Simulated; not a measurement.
# Band structure of WSe₂

A single layer of WSe₂ with a hexagonal cell, 3.3 Å from its lowest to its highest nuclei; a = 3.247 Å in the plane. The plot shows bands computed with LDA and spin–orbit coupling (a plane-wave cutoff of 420 eV and 12 × 12 × 1 k-points). Dots are the computed points. Zero is the top of the valence band.

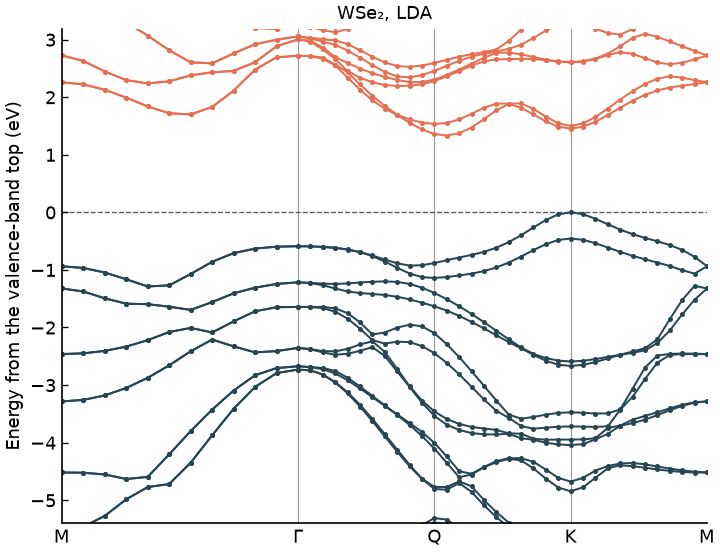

On the lines shown, the highest filled state is at K, the lowest empty one between Q and K (about 9 % of the way from Q). That makes an indirect gap of 1.33 eV. Vertical transitions start at 1.45 eV, at K. Gaps from LDA tend to fall short of measured ones, often by a third or more.

| point | highest filled (eV) | lowest empty (eV) | difference (eV) |
| --- | --- | --- | --- |
| M | −0.94 | 2.26 | 3.20 |
| Γ | −0.59 | 2.72 | 3.31 |
| Q | −0.88 | 1.36 | 2.24 |
| K | 0.00 | 1.45 | 1.45 |

Cost of the run (SCF and bands, LDA, spin-orbit, WSe2, 3 atoms, k-mesh 12×12×1, cutoff 420 eV): 67 s of wall time on 4 threads of Intel Xeon at 2.50GHz (Skylake/Cascade Lake), shared host.
